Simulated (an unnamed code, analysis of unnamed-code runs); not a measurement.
**Al2O3 (R-3c):Si_Al, thermodynamic levels from a 80-atom cell**

Aim: at which Fermi levels does Si_Al in Al2O3 (R-3c) change its charge? The model is a cell of 80 host atoms with 1 Al taken out and 1 Si put in.

Main program and level: unnamed code; place-levels on PBE runs: charge-transition levels and formation energies with image-charge correction and potential alignment at the atomic sites; PAW set soft_1.

**What experiment says.**

For Al2O3, alpha (corundum) (high-purity reference sample), “Multi-petahertz electron interference in Cr:Al2O3 solid-state material” (2018, pmc:5906618) quotes earlier work: band gap (optical band gap of host from absorption) 8.7 eV [literature value quoted for a high-purity sample; optical absorption edge, temperature …].

### 1. Set-up

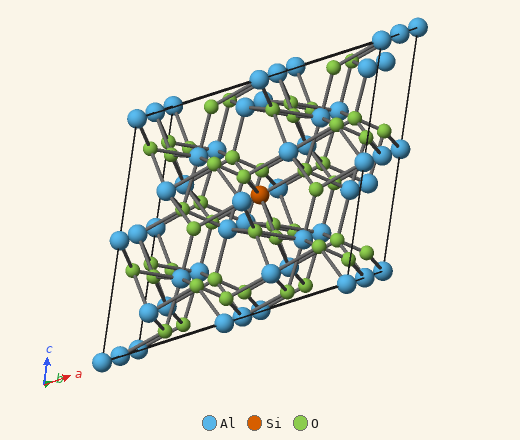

Start, viewed slightly off an axis; aluminium blue, silicon orange, oxygen green. Bonds to atoms that aren't drawn are left out. Some periodic images of atoms are drawn too.

The cell holds 80 atoms: 31 Al, 1 Si and 48 O. Its edges and angles: a = 10.361 Å, b = 10.361 Å, c = 10.361 Å, α = 55.3°, β = 55.3°, γ = 55.3°. It derives from Al2O3 (space group R-3c). Nearest the centre at fractional (0.426, 0.426, 0.426): Si2 at 0.00 Å, O49 at 1.87 Å, O26 at 1.87 Å, O20 at 1.87 Å, O18 at 1.99 Å, O25 at 1.99 Å, O47 at 1.99 Å, Al1 at 2.68 Å.

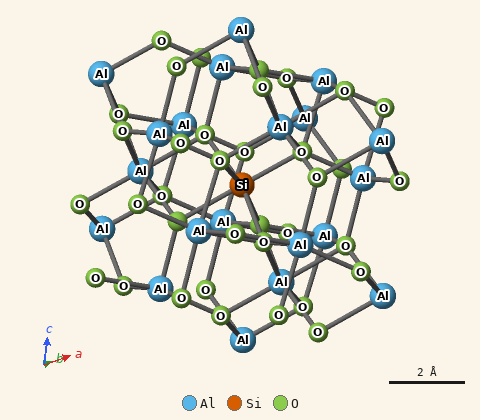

The atoms within 5 Å of the centre.

Structure file:

```xyz
80
Lattice="4.8079 2.7758 8.7484 -4.8079 2.7758 8.7484 0.0000 -5.5517 8.7484" Properties=species:S:1:pos:R:3 pbc="T T T"
Al    0.0000    0.0000    8.5020
Si    0.0000    0.0000   11.1819
Al    0.0000    0.0000    1.9407
Al    0.0000    0.0000    4.6206
O     0.9320   -1.3879    5.4678
O     1.6680    0.1132    7.6549
O    -1.6680   -0.1132    5.4678
O     0.7360    1.5011    5.4678
O    -0.7360   -1.5011    7.6549
O    -0.9320    1.3879    7.6549
Al    0.0000   -2.7758   12.8762
Al    0.0000   -2.7758   15.5562
Al    0.0000   -2.7758    6.3149
Al    0.0000   -2.7758    8.9948
O     0.9320   -4.1637    9.8420
O     1.6680   -2.6626   12.0291
O    -1.6680   -2.8890    9.8420
O     0.7360   -1.2747    9.8420
O    -0.7360   -4.2769   12.0291
O    -0.9320   -1.3879   12.0291
Al   -2.4039    1.3879   12.8762
Al   -2.4039    1.3879   15.5562
Al   -2.4039    1.3879    6.3149
Al   -2.4039    1.3879    8.9948
O    -1.4719    0.0000    9.8420
O    -0.7360    1.5011   12.0291
O    -4.0719    1.2747    9.8420
O    -1.6680    2.8890    9.8420
O    -3.1399   -0.1132   12.0291
O    -3.3360    2.7758   12.0291
Al   -2.4039   -1.3879   17.2504
Al   -2.4039   -1.3879   19.9304
Al   -2.4039   -1.3879   10.6891
Al   -2.4039   -1.3879   13.3691
O    -1.4719   -2.7758   14.2162
O    -0.7360   -1.2747   16.4033
O    -4.0719   -1.5011   14.2162
O    -1.6680    0.1132   14.2162
O    -3.1399   -2.8890   16.4033
O    -3.3360    0.0000   16.4033
Al    2.4039    1.3879   12.8762
Al    2.4039    1.3879   15.5562
Al    2.4039    1.3879    6.3149
Al    2.4039    1.3879    8.9948
O     3.3360    0.0000    9.8420
O     4.0719    1.5011   12.0291
O     0.7360    1.2747    9.8420
O     3.1399    2.8890    9.8420
O     1.6680   -0.1132   12.0291
O     1.4719    2.7758   12.0291
Al    2.4039   -1.3879   17.2504
Al    2.4039   -1.3879   19.9304
Al    2.4039   -1.3879   10.6891
Al    2.4039   -1.3879   13.3691
O     3.3360   -2.7758   14.2162
O     4.0719   -1.2747   16.4033
O     0.7360   -1.5011   14.2162
O     3.1399    0.1132   14.2162
O     1.6680   -2.8890   16.4033
O     1.4719    0.0000   16.4033
Al    0.0000    2.7758   17.2504
Al    0.0000    2.7758   19.9304
Al    0.0000    2.7758   10.6891
Al    0.0000    2.7758   13.3691
O     0.9320    1.3879   14.2162
O     1.6680    2.8890   16.4033
O    -1.6680    2.6626   14.2162
O     0.7360    4.2769   14.2162
O    -0.7360    1.2747   16.4033
O    -0.9320    4.1637   16.4033
Al    0.0000    0.0000   21.6246
Al    0.0000    0.0000   24.3046
Al    0.0000    0.0000   15.0633
Al    0.0000    0.0000   17.7433
O     0.9320   -1.3879   18.5904
O     1.6680    0.1132   20.7775
O    -1.6680   -0.1132   18.5904
O     0.7360    1.5011   18.5904
O    -0.7360   -1.5011   20.7775
O    -0.9320    1.3879   20.7775
```

Known beforehand: the electronic dielectric constant, (3.29, 3.29, 3.26), and the static one, (9.66, 9.66, 11.75), from a response run on this crystal (DFPT, PBEsol) at that run's own cell.

The cell's shortest repeat is 9.6 Å.

### 2. Charge states

A transition level is the Fermi level at which two charge states cost the same, so each charge needs its own total energy, at its own relaxed structure.

Each atom starts 0.05 Å or so off its site in a random direction: a symmetric start keeps its symmetry, and would miss off-centre moves and Jahn–Teller distortions. Forces are taken at the zone centre alone. The cell holds 1 electron fewer than the neutral one, with a uniform background that keeps it neutral on the whole.

The sampling was tested on the host first: at the k-points planned (1x1x1 Gamma-centred) its energy lies 0.006 eV an atom from the dense-mesh value, under the bound of 0.02 eV set for this test; that bounds the host's error, not the defect's.

One of the inputs; charge, spin and start change from state to state.

Input file qp1.relax_smeared/input.yaml:

```yaml
crystal:
  lattice:
    - [2.40394176, 1.38791642, 4.3742071]
    - [-2.40394176, 1.38791642, 4.3742071]
    - [0.0, -2.77583285, 4.3742071]
  atoms:
    - { symbol: Al, position: [0.64788771, 0.64788771, 0.64788771] }
    - { symbol: Al, position: [0.85211229, 0.85211229, 0.85211229] }
    - { symbol: Al, position: [0.14788771, 0.14788771, 0.14788771] }
    - { symbol: Al, position: [0.35211229, 0.35211229, 0.35211229] }
    - { symbol: O, position: [0.44385086, 0.05614914, 0.75] }
    - { symbol: O, position: [0.94385086, 0.25, 0.55614914] }
    - { symbol: O, position: [0.05614914, 0.75, 0.44385086] }
    - { symbol: O, position: [0.75, 0.44385086, 0.05614914] }
    - { symbol: O, position: [0.25, 0.55614914, 0.94385086] }
    - { symbol: O, position: [0.55614914, 0.94385086, 0.25] }
  supercell: [2, 2, 2]
  defects: [{ substitution: { at: 1, symbol: Si } }]
total_charge: 1
basis:
  ecutwfc: 420
  xc_grid: 2
hamiltonian:
  xc: pbe
  pseudopotentials: { kind: paw, paw: { folder: soft_1 } }
kpoints:
  mp_grid: { grid: [1, 1, 1] }
scf:
  occupations: { method: fermi_dirac, width: 0.01 }
  max_iter: 100
output:
  forces: true
  charged_corrections: { epsilon: [3.29, 3.29, 3.26], static_epsilon: [9.66, 9.66, 11.75] }
relax:
  f_tol: 0.01
  max_steps: 80
  random_displacement: { amplitude: 0.05, seed: 5254 }
checkpoint:
  write: "../qp1.relax_smeared.run"
  compress: false
  write_wavefunctions: true
  write_every: 100000
```

Started as:

```console
$ dft run input.yaml --threads 4 --pin off --max-ram 11304MiB --backend cpu --events-out ev --progress --plain --runs-dir out
```

The run of this state that the levels use, under PBE:

Input file qp1.point/input.yaml:

```yaml
crystal:
  checkpoint: "../qp1.relax_smeared.run"
  host: checkpoint
total_charge: 1
basis:
  ecutwfc: 420
  xc_grid: 2
hamiltonian:
  xc: pbe
  pseudopotentials: { kind: paw, paw: { folder: soft_1 } }
kpoints:
  mp_grid: { grid: [1, 1, 1] }
scf:
  occupations: { method: fermi_dirac, width: 0.01 }
  max_iter: 100
output:
  forces: true
  eigenvalues: true
  charged_corrections:
    epsilon: [3.29, 3.29, 3.26]
    static_epsilon: [9.66, 9.66, 11.75]
    defect_position: [0.426056, 0.426056, 0.426056]
  eigenstates: { localisation: true }
  populations: true
  band_densities: [{ bands: [v1, v1] }, { bands: [c1, c1] }]
  write_density: true
  write_potential: true
  volumetric_format: npy
checkpoint:
  read: "../qp1.relax_smeared.run"
  write: "../qp1.point.run"
  compress: false
  write_wavefunctions: false
  write_every: 100000
```

Relaxations under PBE at the zone centre alone; times on 4 threads of Arm Neoverse V2, shared host:

| charge | moment (μB) | occupations | outcome | steps | largest displacement against the far atoms (Å) | time |
| --- | --- | --- | --- | --- | --- | --- |
| 0 | 1 | fermi-dirac | converged | 7 | 0.11 | 54 s |
| +1 | 0 | fermi-dirac | converged | 6 | 0.12 | 21 s |

Single points under PBE at the zone centre alone; times on 4 threads of Arm Neoverse V2, shared host:

```csv
charge,moment (μB),occupations,outcome,time
0,1,fermi-dirac,converged,19 s
+1,0,fermi-dirac,converged,7.3 s
```

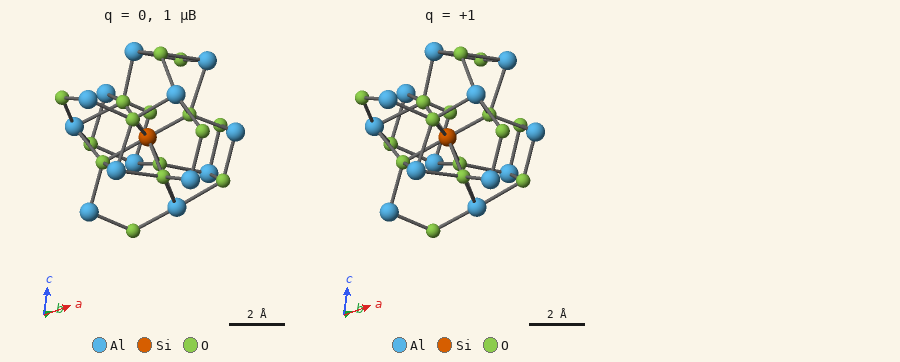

The structures near the centre after relaxation with PBE, by charge.

Distances (Å) from Si2 to the nearest atoms after relaxation with PBE:

| charge | moment (μB) | 1. | 2. | 3. | 4. | 5. | 6. |
| --- | --- | --- | --- | --- | --- | --- | --- |
| 0 | 1 | O 1.79 | O 1.79 | O 1.79 | O 1.91 | O 1.91 | O 1.91 |
| +1 | 0 | O 1.78 | O 1.78 | O 1.78 | O 1.89 | O 1.89 | O 1.89 |

### 3. place-levels, PBE

A charged cell interacts with its images and the background, and its potential has another zero than the host's. place-levels removes the first by a point-charge model, screened by the static dielectric constant since the ions have relaxed around the charge, and the second by comparing potentials at atoms far from the defect.

The host is a run of the defect-free crystal in the same cutoffs, grids and k-points, so that basis and sampling errors cancel in part in the differences. The host is run in a cell of 10 atoms on a matching mesh. Its band edges are searched through the zone by a band path, so the gap is smaller than, or equal to, that on the mesh. Chemical potentials are energies per atom of Al (fcc) and Si (diamond), run with the same functional and cutoff.

Input file levels.point.yaml:

```yaml
host:
  run: host.point.run
states: [q0_M1.point.run, qp1.point.run]
geometry_from:
  q0_M1.point.run: q0_M1.relax_smeared.run
  qp1.point.run: qp1.relax_smeared.run
  host.point.run: host.relax.run
chemical_potentials:
  Al:
    energy: -537.508808
    dataset: <sha256 of the dataset>
  Si:
    energy: -635.811046
    dataset: <sha256 of the dataset>
epsilon: [3.29, 3.29, 3.26]
static_epsilon: [9.66, 9.66, 11.75]
vertical:
  - { from: qp1.point.run, to: qp1.point_neutral.run }
```

Started as:

```console
$ dft place-levels levels.point.yaml -- --threads 4 --pin off --max-ram 11304MiB
```

Numbers of over 12 decimals in the logs are rounded to 6 here.

The program printed:

```text
[... repeated set-up lines and file paths are left out, and long positions are rounded to six places ...]
(+1/0) 5.485 eV above the valence edge, 0.366 eV under the conduction edge
formation energy of charge +1: -0.910 eV with the Fermi level at the valence edge
formation energy of charge 0: +4.575 eV with the Fermi level at the valence edge
vertical +1 to 0: no energy, since no alignment is typed
  the change from vertical[0].from (qp1.point.run) to vertical[0].to (qp1.point_neutral.run): by its potential at epsilon [3.29, 3.29, 3.26] it stands at 0.427 0.426 0.427, with an rms radius of about 5.6 Å (3.2 3.2 3.2 Å across the planes of the cell's [...]
  edges by pbe, gap 5.851 eV; the host is sampled to repeats of 9.62 Å
  the defect's cells are sampled to repeats of 9.62 Å, like sampling
  charge +1: -44663.3595 eV with its correction of +0.247 eV, at epsilon [9.66, 9.66, 11.75], aligned at sites: +0.0203 eV, mean over 29 atomic sites at or beyond 4.81 Å from the defect at [0.4261, 0.4261, 0.4261], with +0.000000 for the charge's moments and [...]
  charge 0: +0.000 eV for its dipole among its images, +0.000 omitted
  of states[1] (qp1.point.run): it parts from the run at its places by a charge that spreads by about 3.2 Å along one vector (1.4 Å or more is wide), by its potential at epsilon [3.29, 3.29, 3.26], taken for that of held ions (one typed too small widens it), [...]
  of states[0] (q0_M1.point.run): its only k-point is the zone centre, where a defect's energies can be off by tenths of an eV or more: see "From the zone centre to a mesh" in the quickstart; stability_check_not_made
  of vertical[0].from (qp1.point.run): its only k-point is the zone centre, where a defect's energies can be off by tenths of an eV or more: see "From the zone centre to a mesh" in the quickstart; [...]
  of vertical[0].to (qp1.point_neutral.run): its only k-point is the zone centre, where a defect's energies can be off by tenths of an eV or more: see "From the zone centre to a mesh" in the quickstart
```

Elapsed: 0.18 s, on 4 threads of Arm Neoverse V2, shared host.

Levels between the charges placed, in eV above the valence top:

```
     gap (eV)  (+1/0)
PBE      5.85    5.48
```

Corrections by state:

| charge | moment (μB) | image terms and alignment (eV) | band filling (eV) | ε used | over the lowest of its charge, as the program ranks them, band filling apart (eV) |
| --- | --- | --- | --- | --- | --- |
| +1 | 0.0 | 0.247 | - | principal values (9.66, 9.66, 11.75) | 0.000 |
| 0 | 1.0 | 0.000 | - | - | 0.000 |

The charged structures listed were also run neutral, and place-levels reads from each pair, by the potential or the spins, how wide the charge is by which they differ; that can be the carrier of either run.

| charge | rms radius (Å) | spread where it is widest against the cell (Å) | wide from (Å) | reading |
| --- | --- | --- | --- | --- |
| +1 | 5.6 | 3.21 | 1.37 | wide |

The neutral runs of these pairs need not share the spin of the lowest neutral state, and very wide values only mean spread over the cell.

From the program's caveats on the states, each cut to its opening words:

- charge +1: it parts from the run at its places by a charge that spreads by about 3.2 Å along one vector (1.4 Å or more is wide), by its potential at epsilon [3.29, 3.29, [...]
- charge +1, 0 (1 μB): its only k-point is the zone centre, where a defect's energies can be off by tenths of an eV or more
- charge 0 (1 μB): flagged: stability check not made

The host's formation energy from the elements is -2.977 eV per atom; it sets how far the chemical potentials can move.

Limit set by the element alone; other compounds of these elements are not counted. Chemical potentials from the elements' reference states: Al 0.00 eV, O -4.96 eV, Si 0.00 eV. Formation energies (Al-rich), with the Fermi level at the valence top and at the conduction bottom (gap 5.85 eV):

```
charge  at valence top (eV)  at conduction bottom (eV)  correction included (eV)
    +1                -0.91                       4.94                      0.25
     0                 4.57                       4.57                      0.00
```

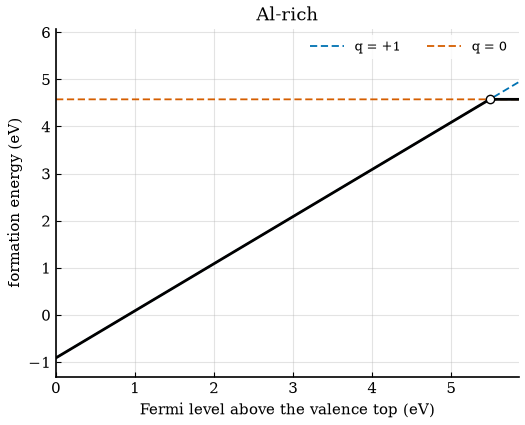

Formation energy against Fermi level; the thick line follows the lowest charge state and circles mark the transition levels.

Limit set by the element alone; other compounds of these elements are not counted. Chemical potentials from the elements' reference states: O 0.00 eV, Al -7.44 eV, Si 0.00 eV. Formation energies (O-rich), with the Fermi level at the valence top and at the conduction bottom (gap 5.85 eV):

```csv
charge,at valence top (eV),at conduction bottom (eV),correction included (eV)
+1,-8.35,-2.50,0.25
0,-2.87,-2.87,0.00
```

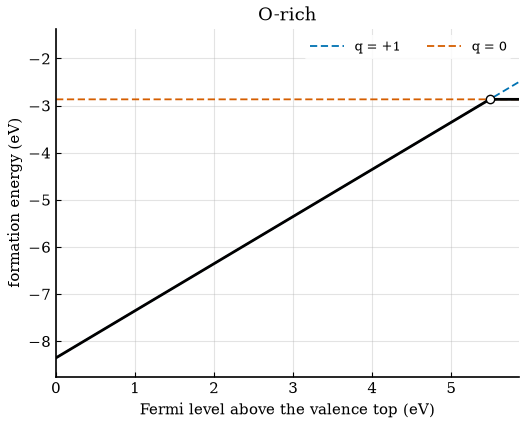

Formation energy against Fermi level; the thick line follows the lowest charge state and circles mark the transition levels.

The charge transition levels (eV, zero at the valence-band top of the host):

```
       conduction bottom  valence top
Si_Al               5.85         0.00
```

```csv
,level,energy (eV)
Si_Al,(+1/0),5.48
```

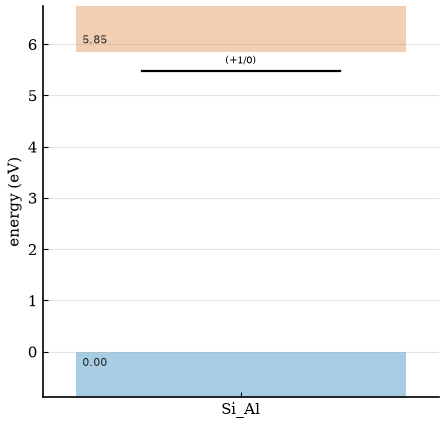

Charge transition levels. Shaded: valence and conduction bands.

### 4. Outcome

| Property | Result |
| --- | --- |
| gap of the host | 5.85 eV (PBE) |
| level (plus 1/0) | 5.48 eV above the valence top |
| lowest of the charges placed, just above the valence top (0.02 eV) | +1 |
| lowest of the charges placed, just below the conduction bottom (0.02 eV) | 0 |
| lowest formation energy at mid-gap of the charges run, Al-rich | 2.01 eV |
| lowest formation energy at mid-gap of the charges run, O-rich | -5.43 eV |

Of the charges placed (0 and +1), the lowest changes at 5.48 eV (+1/0) above the valence top, in a gap of 5.85 eV. Charges above +1 and below 0 were not placed, so these runs say nothing of levels that involve them. States placed: +1 at 0 μB; 0 at 1 μB. Other spin states or structures, where not listed, weren't placed. Si is taken at its element; compounds, which aren't counted here, bound the chemical potentials and would shift these formation energies. The lowest formation energy (O-rich) is negative across the gap, so the defect would form by itself: these chemical potentials lie beyond what competing compounds allow, or the host is unstable against it. Keep in mind: sampling at the zone centre alone can move energies of charged and open-shell states by tenths of an eV or more in cells of this size; PBE makes the gap too small and tends to spread out bound carriers; where a gas molecule sets a chemical potential or the host's formation energy, its binding is uncorrected.

Comparison with the measured values:

```
                                                                                                 quantity  measured              PBE
band gap (least gap of the host; the measured gap is an optical one, which needn't be the least gap) (eV)       8.7  5.85 (-2.85 eV)
```

Measured values from pmc:5906618 (2018).

**Verdict.** The band gap is off by -2.85 eV: a clear miss. Local and semilocal functionals usually give gaps below the measured ones. An optical gap can lie under the band gap by the exciton's binding. Zero-point and thermal motion shift the measured gap.

[Logs are printed without paths, hosts, clocks, repeated set-up lines and the standing remarks that a program may print on its own settings, such as how far it seeks lower states.]

[Hosts, paths, dates, database ids (printed as entryN), source tags and the programs' standing remarks are cut or masked in the printed files.]

[Where a table of states has a column of steps, it counts the stored structures, which are thinned; the runs took as many ionic steps or more.]

[A defect's name tells the site on which it was built; relaxed atoms can leave that site.]

[For some hosts the program warned that the k-mesh of the response run may be too coarse for force constants and the static dielectric constant; such warnings are not shown here.]
